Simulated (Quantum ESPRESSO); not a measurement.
**CuH2O2 (Spertiniite): which magnetic order is lowest**

Does CuH2O2 (Spertiniite) prefer parallel or opposed moments, or none?

Calculated with Quantum ESPRESSO 7.5; PBE with U = 6 eV on Cu d (ortho-atomic projectors); plane waves with GBRV 1.5 PBE potentials, no spin-orbit coupling.

**1. The starting structure**

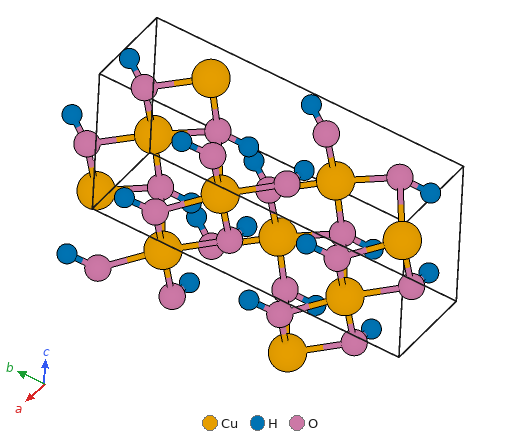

The starting structure, seen from a free direction (copper orange, hydrogen blue, oxygen pink). 2×1×1 cells are drawn. This picture shows the conventional cell, with its axes. Some periodic images of atoms are drawn too.

As a file:

```cif
data_structure
_symmetry_space_group_name_H-M 'Cmc2_1'
_symmetry_Int_Tables_number 36
_cell_length_a 2.9471
_cell_length_b 10.5930
_cell_length_c 5.2564
_cell_angle_alpha 90.000
_cell_angle_beta 90.000
_cell_angle_gamma 90.000
_cell_volume 164.10
loop_
_atom_site_label
_atom_site_type_symbol
_atom_site_symmetry_multiplicity
_atom_site_Wyckoff_symbol
_atom_site_fract_x
_atom_site_fract_y
_atom_site_fract_z
_atom_site_occupancy
Cu1 Cu 4 a 0.50000 0.68200 0.25000 1
H1 H 4 a 0.00000 0.50580 0.41180 1
H2 H 4 a 0.00000 0.90010 0.19140 1
O1 O 4 a 0.00000 0.55830 0.25340 1
O2 O 4 a 0.00000 0.79940 0.19670 1
```

The cell comes from the Crystallography Open Database.

**2. Start 1: ferro ++**

The signs are those of the starting moments on the seeded atoms, the atoms that are given a moment.

pw.in reads:

```
&CONTROL
  calculation = 'scf'
  prefix = 'pwscf'
  outdir = './tmp'
  pseudo_dir = './pseudo'
  disk_io = 'nowf'
/
&SYSTEM
  ibrav = 0
  celldm(1) = 8
  nat = 10
  ntyp = 3
  ecutwfc = 40
  ecutrho = 280
  nbnd = 47
  occupations = 'smearing'
  smearing = 'fd'
  degauss = 0.00367493
  nspin = 2
  starting_magnetization(1) = 0.0526
  starting_magnetization(2) = 0
  starting_magnetization(3) = 0
/
&ELECTRONS
  conv_thr = 2d-08
  electron_maxstep = 150
  mixing_beta = 0.3
/
ATOMIC_SPECIES
Cu     63.5460 cu_pbe_v1.2.uspp.F.UPF
H       1.0080 h_pbe_v1.4.uspp.F.UPF
O      15.9990 o_pbe_v1.2.uspp.F.UPF
CELL_PARAMETERS alat
   0.3480757413678   -1.2511168023850    0.0000000000000
   0.3480757413678    1.2511168023850    0.0000000000000
   0.0000000000000    0.0000000000000    1.2416445501854
ATOMIC_POSITIONS crystal
Cu      0.8180000000    0.1820000000    0.2500000000
Cu      0.1820000000    0.8180000000    0.7500000000
H       0.4942000000    0.5058000000    0.4118000000
H       0.5058000000    0.4942000000    0.9118000000
H       0.0999000000    0.9001000000    0.1914000000
H       0.9001000000    0.0999000000    0.6914000000
O       0.4417000000    0.5583000000    0.2534000000
O       0.5583000000    0.4417000000    0.7534000000
O       0.2006000000    0.7994000000    0.1967000000
O       0.7994000000    0.2006000000    0.6967000000
K_POINTS automatic
8 8 4 0 0 0
HUBBARD {ortho-atomic}
U Cu-3d 6.0000
```

Command:

```bash
> OMP_NUM_THREADS=1 mpirun -n 4 pw.x -nk 4 -in pw.in > pw.out
```

Output:

```text
Program PWSCF v.7.5 starts

     Message from routine setup:
     using ibrav=0 with symmetry is DISCOURAGED, use correct ibrav instead

     K-points division:     npool     =       4
     Subspace diagonalization in iterative solution of the eigenvalue problem:

     G-vector sticks info
     --------------------
     sticks:   dense  smooth     PW     G-vecs:    dense   smooth      PW
     Sum        1239     715    253                43839    18841    3959

     Using Slab Decomposition

     bravais-lattice index     =            0
     lattice parameter (alat)  =       8.0000  a.u.
     unit-cell volume          =     553.6928 (a.u.)^3
     number of atoms/cell      =           10
     number of atomic types    =            3
     number of electrons       =        66.00
     number of Kohn-Sham states=           47
     kinetic-energy cutoff     =      40.0000  Ry
     charge density cutoff     =     280.0000  Ry
     scf convergence threshold =      2.0E-08
     mixing beta               =       0.3000
     number of iterations used =            8  plain     mixing
     Exchange-correlation= SLA  PW   PBE  PBE
                           (   1   4   3   4   0   0   0)
     Hubbard projectors: ortho-atomic
     Hubbard parameters of DFT+U (Dudarev formulation) in eV:
     U(Cu-3d) =  6.0000

     Internal variables: lda_plus_u =T, lda_plus_u_kind = 0

     Internal variables: orbital_resolved =F, hub_pot_fix =F, apply_U = F

     celldm(1)=   8.000000  celldm(2)=   0.000000  celldm(3)=   0.000000
     celldm(4)=   0.000000  celldm(5)=   0.000000  celldm(6)=   0.000000

     crystal axes: (cart. coord. in units of alat)
               a(1) = (   0.348076  -1.251117   0.000000 )
               a(2) = (   0.348076   1.251117   0.000000 )
               a(3) = (   0.000000   0.000000   1.241645 )

     reciprocal axes: (cart. coord. in units 2 pi/alat)
               b(1) = (  1.436469 -0.399643  0.000000 )
               b(2) = (  1.436469  0.399643 -0.000000 )
               b(3) = ( -0.000000  0.000000  0.805383 )

     PseudoPot. # 1 for Cu read from file:
     cu_pbe_v1.2.uspp.F.UPF
     Pseudo is Ultrasoft + core correction, Zval = 19.0
     Generated by new atomic code, or converted to UPF format
     Using radial grid of  867 points,  6 beta functions with:
                l(1) =   0
                l(2) =   0
                l(3) =   1
                l(4) =   1
                l(5) =   2
                l(6) =   2
     Q(r) pseudized with  8 coefficients,  rinner =    1.150   1.150   1.150
                                                       1.150   1.150

     PseudoPot. # 2 for H  read from file:
     h_pbe_v1.4.uspp.F.UPF
     Pseudo is Ultrasoft, Zval =  1.0
     Generated by new atomic code, or converted to UPF format
     Using radial grid of  615 points,  2 beta functions with:
                l(1) =   0
                l(2) =   0
     Q(r) pseudized with  8 coefficients,  rinner =    0.700

     PseudoPot. # 3 for O  read from file:
     o_pbe_v1.2.uspp.F.UPF
     Pseudo is Ultrasoft + core correction, Zval =  6.0
     Generated by new atomic code, or converted to UPF format
     Using radial grid of  737 points,  5 beta functions with:
                l(1) =   0
                l(2) =   0
                l(3) =   1
                l(4) =   1
                l(5) =   2
     Q(r) pseudized with  8 coefficients,  rinner =    0.900   0.900   0.900
                                                       0.900   0.900

     atomic species   valence    mass     pseudopotential
     Cu               19.00    63.54600     Cu( 1.00)
     H                 1.00     1.00800     H ( 1.00)
     O                 6.00    15.99900     O ( 1.00)

     Starting magnetic structure
     atomic species   magnetization
     Cu              0.053
     H               0.000
     O               0.000

      4 Sym. Ops. (no inversion) found ( 2 have fractional translation)

   Cartesian axes

     site n.     atom                  positions (alat units)
         1        Cu     tau(   1) = (   0.3480757  -0.7957103   0.3104111  )
         2        Cu     tau(   2) = (   0.3480757   0.7957103   0.9312334  )
         3        H      tau(   3) = (   0.3480757   0.0145130   0.5113092  )
         4        H      tau(   4) = (   0.3480757  -0.0145130   1.1321315  )
         5        H      tau(   5) = (   0.3480757   1.0011437   0.2376508  )
         6        H      tau(   6) = (   0.3480757  -1.0011437   0.8584730  )
         7        O      tau(   7) = (   0.3480757   0.1458802   0.3146327  )
         8        O      tau(   8) = (   0.3480757  -0.1458802   0.9354550  )
         9        O      tau(   9) = (   0.3480757   0.7491687   0.2442315  )
        10        O      tau(  10) = (   0.3480757  -0.7491687   0.8650538  )

     number of k points=    63  Fermi-Dirac smearing, width (Ry)=  0.0037
                       cart. coord. in units 2pi/alat
        k(    1) = (   0.0000000   0.0000000   0.0000000), wk =   0.0039062
        k(    2) = (   0.0000000   0.0000000   0.2013459), wk =   0.0078125
        k(    3) = (   0.0000000   0.0000000  -0.4026917), wk =   0.0039062
        k(    4) = (   0.1795586   0.0499554   0.0000000), wk =   0.0156250
        k(    5) = (   0.1795586   0.0499554   0.2013459), wk =   0.0312500
        [... 58 further k-points ...]

     Dense  grid:    43839 G-vectors     FFT dimensions: (  60,  60,  54)

     Smooth grid:    18841 G-vectors     FFT dimensions: (  45,  45,  40)

     Check: negative core charge=   -0.000003
     Generating pointlists ...
     new r_m :   0.1899 (alat units)  1.5188 (a.u.) for type    1
     new r_m :   0.0976 (alat units)  0.7805 (a.u.) for type    2
     new r_m :   0.0976 (alat units)  0.7805 (a.u.) for type    3

     Initial potential from superposition of free atoms

     starting charge      64.0000, renormalised to      66.0000

     STARTING HUBBARD OCCUPATIONS:

     =================== HUBBARD OCCUPATIONS ===================
     ------------------------ ATOM    1 ------------------------
     Tr[ns(  1)] (up, down, total) =   5.00000  3.00000  8.00000
     Atomic magnetic moment for atom   1 =   2.00000
     [... lines left out ...]
     ------------------------ ATOM    2 ------------------------
     Tr[ns(  2)] (up, down, total) =   5.00000  3.00000  8.00000
     Atomic magnetic moment for atom   2 =   2.00000
     [... lines left out ...]
     Number of occupied Hubbard levels =   16.0000

     Atomic wfc used for Hubbard projectors are orthogonalized

     Starting wfcs are   46 randomized atomic wfcs +    1 random wfcs

     Self-consistent Calculation

     iteration #  1     ecut=    40.00 Ry     beta= 0.30
     Davidson diagonalization with overlap
     ethr =  1.00E-02,  avg # of iterations =  5.9

     =================== HUBBARD OCCUPATIONS ===================
     ------------------------ ATOM    1 ------------------------
     Tr[ns(  1)] (up, down, total) =   4.91061  4.07827  8.98888
     Atomic magnetic moment for atom   1 =   0.83233
     [... lines left out ...]
     ------------------------ ATOM    2 ------------------------
     Tr[ns(  2)] (up, down, total) =   4.91061  4.07827  8.98888
     Atomic magnetic moment for atom   2 =   0.83233
     [... lines left out ...]
     Number of occupied Hubbard levels =   17.9778

     total energy              =    -940.97089521 Ry
     estimated scf accuracy    <       1.15123744 Ry

     total magnetization       =     2.00 Bohr mag/cell
     absolute magnetization    =     2.23 Bohr mag/cell

     iteration #  2     ecut=    40.00 Ry     beta= 0.30
     Davidson diagonalization with overlap
     ethr =  1.74E-03,  avg # of iterations =  2.1

     total energy              =    -941.18310711 Ry
     estimated scf accuracy    <       0.12051824 Ry

     total magnetization       =     2.00 Bohr mag/cell
     absolute magnetization    =     2.09 Bohr mag/cell

     iteration #  3     ecut=    40.00 Ry     beta= 0.30
     Davidson diagonalization with overlap
     ethr =  1.83E-04,  avg # of iterations =  3.3

     total energy              =    -941.18952015 Ry
     estimated scf accuracy    <       0.04727626 Ry

     total magnetization       =     2.00 Bohr mag/cell
     absolute magnetization    =     2.10 Bohr mag/cell

     [... further iterations left out ...]

     iteration # 11     ecut=    40.00 Ry     beta= 0.30
     Davidson diagonalization with overlap
     ethr =  1.25E-09,  avg # of iterations =  2.8

     total energy              =    -941.19287461 Ry
     estimated scf accuracy    <       0.00000028 Ry

     total magnetization       =     2.00 Bohr mag/cell
     absolute magnetization    =     2.15 Bohr mag/cell

     iteration # 12     ecut=    40.00 Ry     beta= 0.30
     Davidson diagonalization with overlap
     ethr =  4.21E-10,  avg # of iterations =  2.2

     total energy              =    -941.19287480 Ry
     estimated scf accuracy    <       0.00000015 Ry

     total magnetization       =     2.00 Bohr mag/cell
     absolute magnetization    =     2.15 Bohr mag/cell

     iteration # 13     ecut=    40.00 Ry     beta= 0.30
     Davidson diagonalization with overlap
     ethr =  2.29E-10,  avg # of iterations =  2.3

     total energy              =    -941.19287496 Ry
     estimated scf accuracy    <       0.00000004 Ry

     total magnetization       =     2.00 Bohr mag/cell
     absolute magnetization    =     2.15 Bohr mag/cell

     iteration # 14     ecut=    40.00 Ry     beta= 0.30
     Davidson diagonalization with overlap
     ethr =  5.63E-11,  avg # of iterations =  1.2

     Magnetic moment per site  (integrated on atomic sphere of radius R)
     atom   1 (R=0.190)  charge= 16.3927  magn=  0.7517
     atom   2 (R=0.190)  charge= 16.3927  magn=  0.7517
     atom   3 (R=0.098)  charge=  0.3968  magn= -0.0002
     atom   4 (R=0.098)  charge=  0.3968  magn= -0.0002
     atom   5 (R=0.098)  charge=  0.3449  magn=  0.0037
     atom   6 (R=0.098)  charge=  0.3449  magn=  0.0037
     atom   7 (R=0.098)  charge=  2.0737  magn=  0.0567
     atom   8 (R=0.098)  charge=  2.0737  magn=  0.0567
     atom   9 (R=0.098)  charge=  2.0629  magn=  0.0531
     atom  10 (R=0.098)  charge=  2.0629  magn=  0.0531

     End of self-consistent calculation

     =================== HUBBARD OCCUPATIONS ===================
     ------------------------ ATOM    1 ------------------------
     Tr[ns(  1)] (up, down, total) =   4.95292  4.21183  9.16475
     Atomic magnetic moment for atom   1 =   0.74109
     [... lines left out ...]
     ------------------------ ATOM    2 ------------------------
     Tr[ns(  2)] (up, down, total) =   4.95292  4.21183  9.16475
     Atomic magnetic moment for atom   2 =   0.74109
     [... lines left out ...]
     Number of occupied Hubbard levels =   18.3295

     Number of k-points >= 100: set verbosity='high' to print the bands.

     the Fermi energy is     6.6983 ev

!    total energy              =    -941.19287503 Ry
     estimated scf accuracy    <          9.6E-09 Ry
     smearing contrib. (-TS)   =      -0.00000000 Ry
     internal energy E=F+TS    =    -941.19287503 Ry

     The total energy is F=E-TS. E is the sum of the following terms:
     one-electron contribution =    -838.10681518 Ry
     hartree contribution      =     446.76231540 Ry
     xc contribution           =    -109.60725947 Ry
     ewald contribution        =    -440.37103455 Ry
     Hubbard energy            =       0.12991878 Ry

     total magnetization       =     2.00 Bohr mag/cell
     absolute magnetization    =     2.15 Bohr mag/cell

     convergence has been achieved in  14 iterations

=------------------------------------------------------------------------------=
   JOB DONE.
=------------------------------------------------------------------------------=
```

Run time: 1.8 min. Hardware: 4 MPI ranks of Arm Neoverse V2, shared host; peak memory 0.81 GiB; 7.3 min of CPU time.

Spin moment in the atom's sphere by atom:

```csv
atom,spin moment in the atom's sphere (μB)
Cu1,0.752
Cu2,0.752
H3,0.000
H4,0.000
H5,0.004
H6,0.004
O7,0.057
O8,0.057
O9,0.053
O10,0.053
```

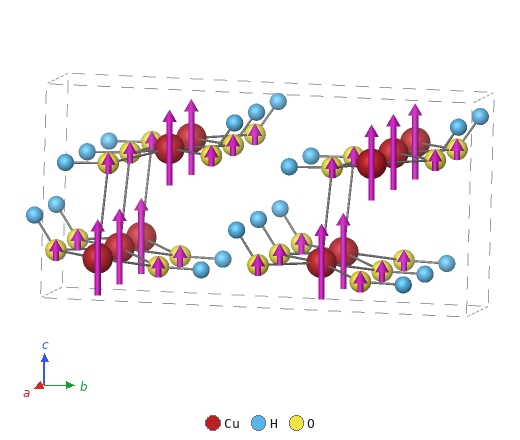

Spin moment in the atom's sphere as arrows, the longest 0.752 μB. Up and down stand for the sign. Arrows give size and sign along the axis of quantisation, drawn up and down the page. Each arrow also spans its atom, so small moments look longer than they are. 2×1×1 conventional cells are drawn. Some periodic images of atoms are drawn too.

This step gave:

| Quantity | Value |
| --- | --- |
| smearing term TS | 4.69e-9 eV |
| magnetization | 2 μB |
| absolute magnetization | 2.148 μB |
| final state | ferromagnetic |

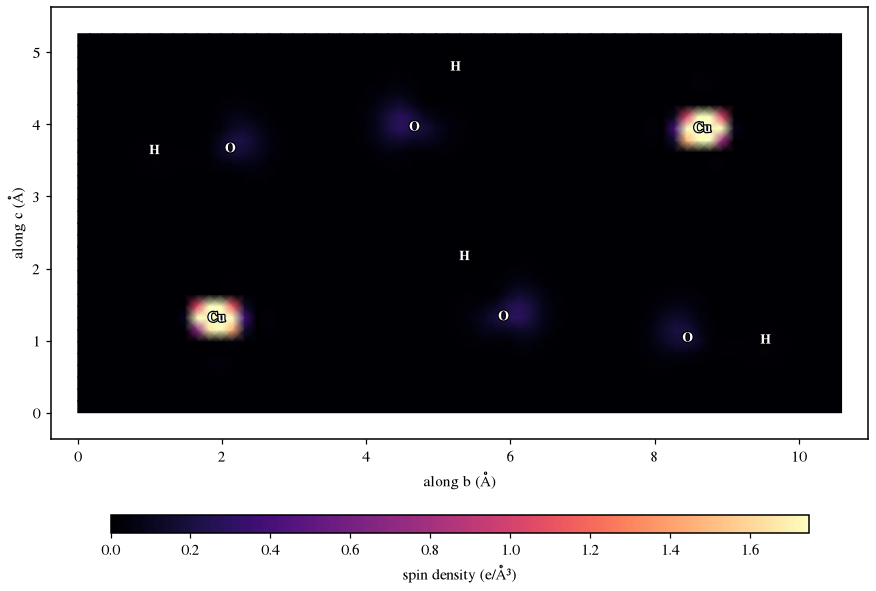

Spin density in the bc plane of the conventional cell at fractional x = 0.000, with atoms of Cu and H and O within 0.2 Å of it.

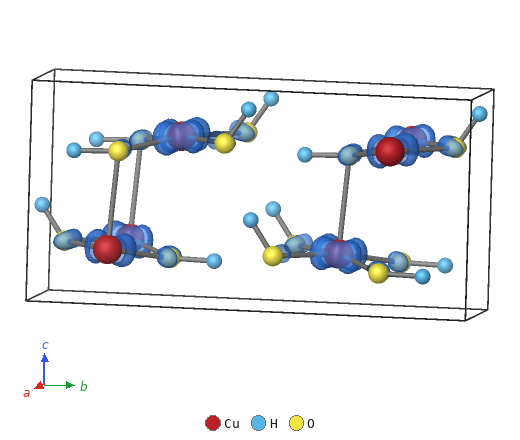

Surface of spin density = 0.17 e/Å³, which holds about 70 % of the integral of its size.

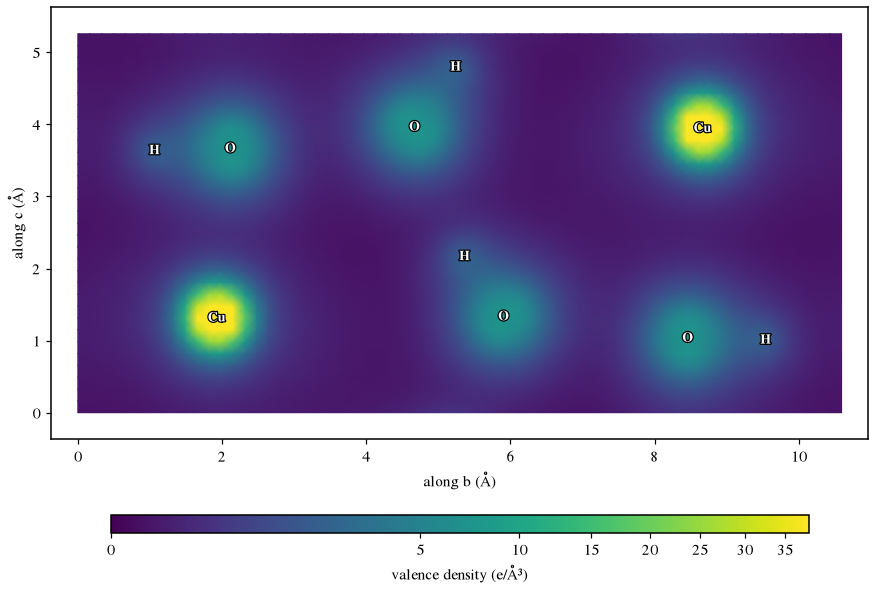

Valence density in the bc plane of the conventional cell at fractional x = 0.000, with atoms of Cu and H and O within 0.2 Å of it. It is the smooth field of the valence electrons, not physical close to the nuclei. The colour scale is stretched toward low values.

(Continued in part 2 of 2.)

[Logs and program files are shortened in this print: banners, set-up blocks, solver, clock and traceback lines can be left out without a mark of their own.]

[Logs are printed without paths, hosts, clocks, repeated set-up lines and the standing remarks that a program may print on its own settings, such as how far it seeks lower states.]

[Hosts, paths, dates, database ids (printed as entryN), source tags and the programs' standing remarks are cut or masked in the printed files.]

[Where a cell is said to come from a database of computed structures, the database is the Materials Project.]
